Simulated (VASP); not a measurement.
# BaTiO3: O into a neighbouring O vacancy, part 2 of 7

Aim: the barrier for one hop in BaTiO3: O into a neighbouring O vacancy. The start is a cell from a database of measured crystal structures.

VASP 6.6.1; PBEsol, no spin polarisation; plane waves and PAW (Ba_sv, Ti, O).

So far. Step 2 (Relax the host): The run ended after 3 ionic steps, 0.005 eV below its first step, once forces and stress met EDIFFG = -0.02.

### 3. Relax the start

System of this step: Ba8Ti8O23. The cell holds 39 atoms: 8 Ba, 8 Ti and 23 O. Its edges and angles: a = 7.982 Å, b = 7.982 Å, c = 7.982 Å, α = 90.0°, β = 90.0°, γ = 90.0°. It derives from BaTiO3. Nearest the centre at fractional (0.000, 0.125, 0.125): O24 at 1.43 Å, Ti9 at 1.44 Å, O32 at 2.45 Å, Ba5 at 2.45 Å, O36 at 2.46 Å, Ba1 at 2.46 Å, Ti11 at 3.14 Å, O17 at 3.14 Å. The cell carries charge +2.

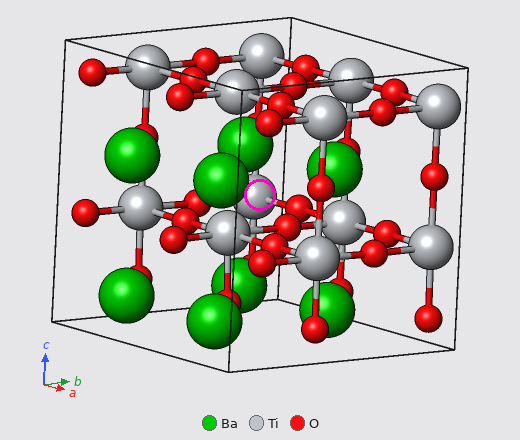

The cell of this step (barium green, titanium light grey, oxygen red). A ring marks the centre wherever it is empty. Some periodic images of atoms are drawn too.

A path needs two true minima; the start is relaxed with symmetry off.

This cell carries charge +2, set by NELECT and balanced by a uniform background.

Contents of INCAR:

```
SYSTEM = Ba8Ti8O23
PREC = Normal
ENCUT = 400
EDIFF = 1E-05
NELM = 120
ISMEAR = 0
SIGMA = 0.05
LREAL = Auto
ALGO = Fast
GGA = PS
NELECT = 248
NBANDS = 156
LASPH = .TRUE.
LORBIT = 11
LWAVE = .FALSE.
LCHARG = .FALSE.
KPAR = 6
IBRION = 2
NSW = 60
ISIF = 2
EDIFFG = -0.05
POTIM = 0.4
MAXMIX = 40
ISYM = 0
```

Contents of POSCAR:

```
Ba8Ti8O23
1.0
    7.9821065776      0.0000000000      0.0000000000
    0.0000000000      7.9821065776      0.0000000000
    0.0000000000      0.0000000000      7.9821065776
Ba Ti O
8 8 23
Direct
    0.2508658972      0.2520586499      0.2508279445
    0.2467348037      0.2522684635      0.7511184380
    0.2486546077      0.7514560520      0.2509134741
    0.2507369796      0.7500712149      0.7513698464
    0.7481547375      0.2495918121      0.2487919998
    0.7515004716      0.2500995279      0.7492672191
    0.7480408468      0.7493555780      0.2500204011
    0.7493094482      0.7532424118      0.7525224527
   -0.0067931002     -0.0047331196     -0.0004379097
   -0.0010578421      0.0005353048      0.5005445227
    0.0053064657      0.4972137161     -0.0009461287
    0.0051183772      0.5016203818      0.5016613744
    0.4987121035     -0.0041294241      0.0004196004
    0.5002731462     -0.0030752585      0.4982881044
    0.4998194871      0.4976328263     -0.0002462256
    0.5002392427      0.5000891650      0.4987314335
    0.0014876977      0.0022329117      0.7508039189
   -0.0020501611      0.5018332311      0.2487435898
    0.0022028286      0.4973145249      0.7522912929
    0.4999497289     -0.0031288705      0.2492134922
    0.5001355589      0.0006835071      0.7475390253
    0.4972253614      0.5005000798      0.2488305102
    0.5005900839      0.5019030553      0.7458687914
    0.0006373959      0.2530684806     -0.0007454845
   -0.0020315804      0.2518848253      0.5006350367
    0.0022447284      0.7491350261     -0.0037128501
   -0.0002756434      0.7488829311      0.5019426546
    0.5004851673      0.2459137373     -0.0029946057
    0.5022144255      0.2517032221      0.4983958035
    0.4999973721      0.7511164310      0.0011736359
    0.5021955162      0.7506426515      0.4997623977
    0.2493514292      0.0026452736     -0.0056397500
    0.2496525846      0.0000826852      0.4964286396
    0.2508338992      0.4983681475      0.0021609453
    0.2496853159      0.5016766332      0.5030539397
    0.7509594700     -0.0021942106     -0.0037942832
    0.7543932867     -0.0002788542      0.4982747288
    0.7503614512      0.4995203990      0.0021351313
    0.7500850106      0.5000344510      0.4982095460
```

Contents of KPOINTS:

```
Automatic mesh
0
Gamma
2 2 2
0 0 0
```

PAW data sets: Ba_sv, Ti and O (PBE family, release 64).

Started as:

```console
> mpirun -np 6 vasp_std
```

Log:

```text
[banner, memory and clock lines left out]
running    6 mpi-ranks, on    1 nodes
 distrk:  each k-point on    1 cores,    6 groups
 distr:  one band on    1 cores,    1 groups

 POSCAR found type information on POSCAR BaTiO
 POSCAR found :  3 types and      39 ions
 [... a notice as in an earlier step ...]

 [... a notice as in an earlier step ...]

 LDA part: xc-table for (Slater+PW92), standard interpolation
 POSCAR, INCAR and KPOINTS ok, starting setup
 FFT: planning ... GRIDC
 FFT: planning ... GRID_SOFT
 FFT: planning ... GRID
 WAVECAR not read
 entering main loop
       N       E                     dE             d eps       ncg     rms          rms(c)
DAV:   1     0.271161978561E+04    0.27116E+04   -0.91454E+04  2552   0.126E+03
DAV:   2     0.216280364770E+03   -0.24953E+04   -0.22983E+04  2584   0.362E+02
DAV:   3    -0.368762433461E+03   -0.58504E+03   -0.56593E+03  2936   0.173E+02
DAV:   4    -0.412165423904E+03   -0.43403E+02   -0.43107E+02  3576   0.511E+01
DAV:   5    -0.413915014250E+03   -0.17496E+01   -0.17470E+01  3944   0.109E+01BRMIX: very serious problems
 the old and the new charge density differ
 old charge density:   250.00000 new  248.00015
BRMIX: very serious problems
 the old and the new charge density differ
 old charge density:   250.00000 new  248.00015
BRMIX: very serious problems
 the old and the new charge density differ
 old charge density:   250.00000 new  248.00015
BRMIX: very serious problems
 the old and the new charge density differ
 old charge density:   250.00000 new  248.00015
BRMIX: very serious problems
 the old and the new charge density differ
 old charge density:   250.00000 new  248.00015
BRMIX: very serious problems
 the old and the new charge density differ
 old charge density:   250.00000 new  248.00015
    0.803E+01
RMM:   6    -0.328244027709E+03    0.85671E+02   -0.37046E+02  2561   0.427E+01    0.185E+01
RMM:   7    -0.330024244119E+03   -0.17802E+01   -0.49849E+01  2679   0.191E+01    0.237E+01
RMM:   8    -0.331242588157E+03   -0.12183E+01   -0.16392E+01  3172   0.655E+00    0.200E+01
RMM:   9    -0.360597836315E+03   -0.29355E+02   -0.14994E+02  3415   0.279E+01    0.461E+01
RMM:  10    -0.340770858500E+03    0.19827E+02   -0.12345E+01  2612   0.876E+00    0.263E+01
RMM:  11    -0.331293322156E+03    0.94775E+01   -0.18498E+01  2703   0.830E+00    0.122E+01
RMM:  12    -0.330257758570E+03    0.10356E+01   -0.29964E+00  2757   0.349E+00    0.847E+00
RMM:  13    -0.330379394535E+03   -0.12164E+00   -0.48324E-01  3410   0.138E+00    0.810E+00
RMM:  14    -0.329917381079E+03    0.46201E+00   -0.49108E-01  2873   0.142E+00    0.535E+00
RMM:  15    -0.329614658164E+03    0.30272E+00   -0.86733E-01  2980   0.167E+00    0.225E+00
RMM:  16    -0.329574503770E+03    0.40154E-01   -0.18424E-01  3130   0.799E-01    0.118E+00
RMM:  17    -0.329565364461E+03    0.91393E-02   -0.79357E-02  3514   0.502E-01    0.461E-01
RMM:  18    -0.329566498295E+03   -0.11338E-02   -0.15987E-02  3750   0.236E-01    0.516E-01
RMM:  19    -0.329566182034E+03    0.31626E-03   -0.60268E-03  3786   0.119E-01    0.340E-01
RMM:  20    -0.329566171075E+03    0.10959E-04   -0.26580E-03  3723   0.668E-02    0.254E-01
RMM:  21    -0.329565612577E+03    0.55850E-03   -0.20527E-03  3305   0.835E-02    0.119E-01
RMM:  22    -0.329565576828E+03    0.35750E-04   -0.18282E-03  3231   0.670E-02    0.354E-02
RMM:  23    -0.329565624989E+03   -0.48162E-04   -0.48239E-04  3075   0.325E-02    0.314E-02
RMM:  24    -0.329565649042E+03   -0.24053E-04   -0.32276E-04  2682   0.261E-02    0.774E-03
RMM:  25    -0.329565659658E+03   -0.10616E-04   -0.12318E-04  2317   0.170E-02    0.797E-03
RMM:  26    -0.329565668698E+03   -0.90402E-05   -0.92101E-05  2173   0.116E-02
   1 F= -.32956567E+03 E0= -.32956567E+03  d E =-.329566E+03
 curvature:   0.00 expect dE= 0.000E+00 dE for cont linesearch  0.000E+00
 trial: gam= 0.00000 g(F)=  0.331E+01 g(S)=  0.000E+00 ort = 0.000E+00 (trialstep = 0.100E+01)
 search vector abs. value=  0.331E+01
 bond charge predicted
       N       E                     dE             d eps       ncg     rms          rms(c)
DAV:   1    -0.330702941187E+03   -0.11373E+01   -0.26546E+02  2688   0.413E+01    0.823E+00
RMM:   2    -0.371108428932E+03   -0.40405E+02   -0.10590E+02  2546   0.230E+01    0.625E+01
RMM:   3    -0.341094824937E+03    0.30014E+02   -0.21123E+01  2551   0.135E+01    0.261E+01
RMM:   4    -0.332415034682E+03    0.86798E+01   -0.20767E+01  2587   0.924E+00    0.109E+01
RMM:   5    -0.332363704272E+03    0.51330E-01   -0.30361E+00  2709   0.400E+00    0.105E+01
RMM:   6    -0.331658076550E+03    0.70563E+00   -0.52573E+00  2779   0.441E+00    0.514E+00
RMM:   7    -0.331809942329E+03   -0.15187E+00   -0.19406E+00  2868   0.260E+00    0.468E+00
RMM:   8    -0.332449304473E+03   -0.63936E+00   -0.13393E+00  3203   0.215E+00    0.640E+00
RMM:   9    -0.332444428035E+03    0.48764E-02   -0.11580E-01  3406   0.640E-01    0.644E+00
RMM:  10    -0.332143522788E+03    0.30091E+00   -0.46536E-01  2928   0.135E+00    0.506E+00
RMM:  11    -0.331689917742E+03    0.45361E+00   -0.74996E-01  3185   0.165E+00    0.308E+00
RMM:  12    -0.331709799485E+03   -0.19882E-01   -0.83519E-02  2496   0.675E-01    0.321E+00
RMM:  13    -0.331650246385E+03    0.59553E-01   -0.96061E-02  2592   0.678E-01    0.308E+00
RMM:  14    -0.331584411624E+03    0.65835E-01   -0.26059E-02  2841   0.317E-01    0.287E+00
RMM:  15    -0.331535681824E+03    0.48730E-01   -0.10588E-02  2967   0.204E-01    0.262E+00
RMM:  16    -0.331405046563E+03    0.13064E+00   -0.61810E-02  3449   0.500E-01    0.190E+00
RMM:  17    -0.331329115711E+03    0.75931E-01   -0.48152E-02  3450   0.446E-01    0.130E+00
RMM:  18    -0.331294098443E+03    0.35017E-01   -0.25803E-02  3307   0.323E-01    0.947E-01
RMM:  19    -0.331268439017E+03    0.25659E-01   -0.37172E-02  3483   0.384E-01    0.476E-01
RMM:  20    -0.331264361982E+03    0.40770E-02   -0.87008E-03  3016   0.189E-01    0.404E-01
RMM:  21    -0.331262051963E+03    0.23100E-02   -0.66224E-03  3071   0.157E-01    0.333E-01
RMM:  22    -0.331260265395E+03    0.17866E-02   -0.34883E-03  3375   0.113E-01    0.240E-01
RMM:  23    -0.331259122948E+03    0.11424E-02   -0.31057E-03  3290   0.113E-01    0.107E-01
RMM:  24    -0.331259039742E+03    0.83206E-04   -0.11598E-03  3222   0.649E-02    0.642E-02
RMM:  25    -0.331259031929E+03    0.78131E-05   -0.39593E-04  3045   0.340E-02    0.480E-02
RMM:  26    -0.331258986100E+03    0.45829E-04   -0.18021E-04  2607   0.257E-02    0.326E-02
RMM:  27    -0.331258965583E+03    0.20517E-04   -0.12965E-04  2524   0.217E-02    0.169E-02
RMM:  28    -0.331258964501E+03    0.10817E-05   -0.71711E-05  2308   0.156E-02
   2 F= -.33125896E+03 E0= -.33125896E+03  d E =-.169330E+01
[... from here on, the cycles between the ionic steps are left out ...]
   3 F= -.33126394E+03 E0= -.33126394E+03  d E =-.169827E+01
   4 F= -.33138245E+03 E0= -.33138245E+03  d E =-.118511E+00
   5 F= -.33140685E+03 E0= -.33140685E+03  d E =-.142906E+00
   6 F= -.33147130E+03 E0= -.33147130E+03  d E =-.644558E-01
   7 F= -.33147345E+03 E0= -.33147345E+03  d E =-.666017E-01
   8 F= -.33148742E+03 E0= -.33148742E+03  d E =-.139695E-01
   9 F= -.33148900E+03 E0= -.33148900E+03  d E =-.155484E-01
  10 F= -.33150669E+03 E0= -.33150669E+03  d E =-.176984E-01
  11 F= -.33151222E+03 E0= -.33151222E+03  d E =-.232297E-01
  12 F= -.33152450E+03 E0= -.33152450E+03  d E =-.122747E-01
  13 F= -.33152503E+03 E0= -.33152503E+03  d E =-.128086E-01
  14 F= -.33153337E+03 E0= -.33153337E+03  d E =-.833544E-02
  15 F= -.33153628E+03 E0= -.33153628E+03  d E =-.112441E-01
  16 F= -.33154189E+03 E0= -.33154189E+03  d E =-.561496E-02
  17 F= -.33154219E+03 E0= -.33154219E+03  d E =-.590922E-02
  18 F= -.33154669E+03 E0= -.33154669E+03  d E =-.450372E-02
  19 F= -.33154737E+03 E0= -.33154737E+03  d E =-.518211E-02
  20 F= -.33155152E+03 E0= -.33155152E+03  d E =-.414921E-02
  21 F= -.33155257E+03 E0= -.33155257E+03  d E =-.520449E-02
  22 F= -.33155267E+03 E0= -.33155267E+03  d E =-.530370E-02
  23 F= -.33155576E+03 E0= -.33155576E+03  d E =-.308821E-02
  24 F= -.33155669E+03 E0= -.33155669E+03  d E =-.401423E-02
  25 F= -.33155908E+03 E0= -.33155908E+03  d E =-.239183E-02
  26 F= -.33156095E+03 E0= -.33156095E+03  d E =-.426439E-02
  27 F= -.33156053E+03 E0= -.33156053E+03  d E =-.384473E-02
  28 F= -.33156149E+03 E0= -.33156149E+03  d E =-.480451E-02
  29 F= -.33156367E+03 E0= -.33156367E+03  d E =-.217837E-02
  30 F= -.33156396E+03 E0= -.33156396E+03  d E =-.246848E-02
  31 F= -.33156574E+03 E0= -.33156574E+03  d E =-.178030E-02
  32 F= -.33156584E+03 E0= -.33156584E+03  d E =-.187538E-02
  33 F= -.33156713E+03 E0= -.33156713E+03  d E =-.129417E-02
  34 F= -.33156740E+03 E0= -.33156740E+03  d E =-.156516E-02
  35 F= -.33156827E+03 E0= -.33156827E+03  d E =-.867308E-03
  36 F= -.33156957E+03 E0= -.33156957E+03  d E =-.216948E-02
  37 F= -.33157088E+03 E0= -.33157088E+03  d E =-.131181E-02
  38 F= -.33157199E+03 E0= -.33157199E+03  d E =-.242141E-02
  39 F= -.33157268E+03 E0= -.33157268E+03  d E =-.692496E-03
  40 F= -.33157425E+03 E0= -.33157425E+03  d E =-.226047E-02
  41 F= -.33157364E+03 E0= -.33157364E+03  d E =-.165054E-02
  42 F= -.33157466E+03 E0= -.33157466E+03  d E =-.266550E-02
  43 F= -.33157566E+03 E0= -.33157566E+03  d E =-.100076E-02
  44 F= -.33157677E+03 E0= -.33157677E+03  d E =-.211300E-02
  45 F= -.33157769E+03 E0= -.33157769E+03  d E =-.922823E-03
  46 F= -.33157856E+03 E0= -.33157856E+03  d E =-.178715E-02
 curvature:  -1.30 expect dE=-0.209E-02 dE for cont linesearch -0.262E-05
 trial: gam= 0.71545 g(F)=  0.161E-02 g(S)=  0.000E+00 ort = 0.878E-04 (trialstep = 0.687E+00)
 search vector abs. value=  0.370E-02
 bond charge predicted
       N       E                     dE             d eps       ncg     rms          rms(c)
DAV:   1    -0.331578989527E+03   -0.43186E-03   -0.18125E-01  2496   0.112E+00    0.124E-01
RMM:   2    -0.331579249211E+03   -0.25968E-03   -0.45649E-03  2497   0.224E-01    0.105E-01
RMM:   3    -0.331579354901E+03   -0.10569E-03   -0.11439E-03  2713   0.899E-02    0.667E-02
RMM:   4    -0.331579360540E+03   -0.56387E-05   -0.27160E-04  2943   0.415E-02    0.521E-02
RMM:   5    -0.331579345079E+03    0.15461E-04   -0.10375E-04  2409   0.238E-02    0.374E-02
RMM:   6    -0.331579337322E+03    0.77562E-05   -0.41431E-05  1920   0.146E-02
  47 F= -.33157934E+03 E0= -.33157934E+03  d E =-.780411E-03
 trial-energy change:   -0.000780  1 .order   -0.000766   -0.001149   -0.000383
 step:   1.0301(harm=  1.0301)  dis= 0.00454  next Energy=  -331.579418 (dE=-0.861E-03)
 reached required accuracy - stopping structural energy minimisation
```

Elapsed: 16 min, on 6 MPI ranks of Intel Xeon 6975P-C (Granite Rapids), shared host; peak memory 3 GiB.

(Part 2 of 7 ends here.)

[Lines on the potential files, build, host, timing and source positions are cut from VASP's logs without a mark.]

[Logs are printed without paths, hosts, clocks, repeated set-up lines and the standing remarks that a program may print on its own settings, such as how far it seeks lower states.]

[Hosts, paths, dates, database ids (printed as entryN), source tags and the programs' standing remarks are cut or masked in the printed files.]

[Runs that stopped without an error message from VASP are left out.]
